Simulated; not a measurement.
# X-ray emission from the valence band of 1T-TiS₂ trilayer

1T-TiS₂ trilayer, with a = 3.412 Å in the plane. Calculated with the PBEsol functional (a plane-wave cutoff of 420 eV and 12 × 12 × 1 k-points). Each emission line was made from the density of states around the emitting atom, broadened by 0.2 eV (Gaussian, full width), by the core hole's lifetime and by 0.08 eV more for each eV of depth, for the lifetime of the hole that is left in the band, without transition matrix elements; energies count from the Fermi level, not from the core level.

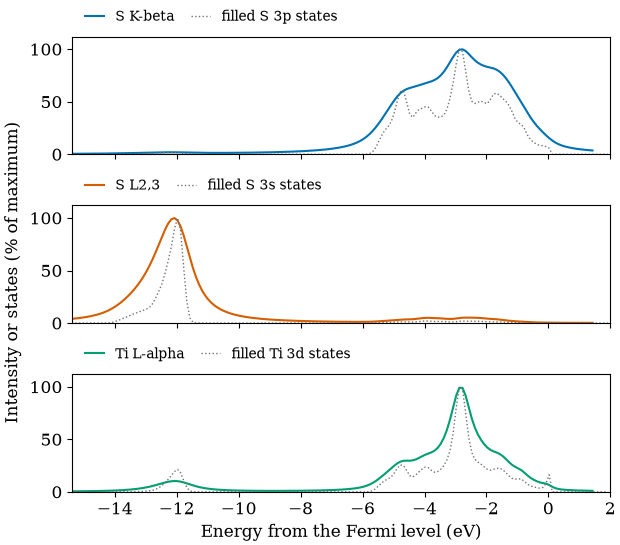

Maxima of at least 15 % of a line's height: S K-beta at −2.8 eV; S L2,3 at −12.1 eV; Ti L-alpha at −2.9 eV. Each line shows only some of the states around its own atom: S K-beta the p states of S; S L2,3 the s and d states of S (this run's projection holds S 3s alone); Ti L-alpha the d states of Ti.

By the usual oxidation states every shell is full or empty here, so PBEsol may have closed a gap that the real material has.

Cost of the run (SCF, states at listed k-points, fields at the nuclei and DOS, PBEsol, TiS2, 9 atoms, k-mesh 12×12×1, cutoff 420 eV): 15 s of wall time on 4 threads of Arm Neoverse V1, shared host.
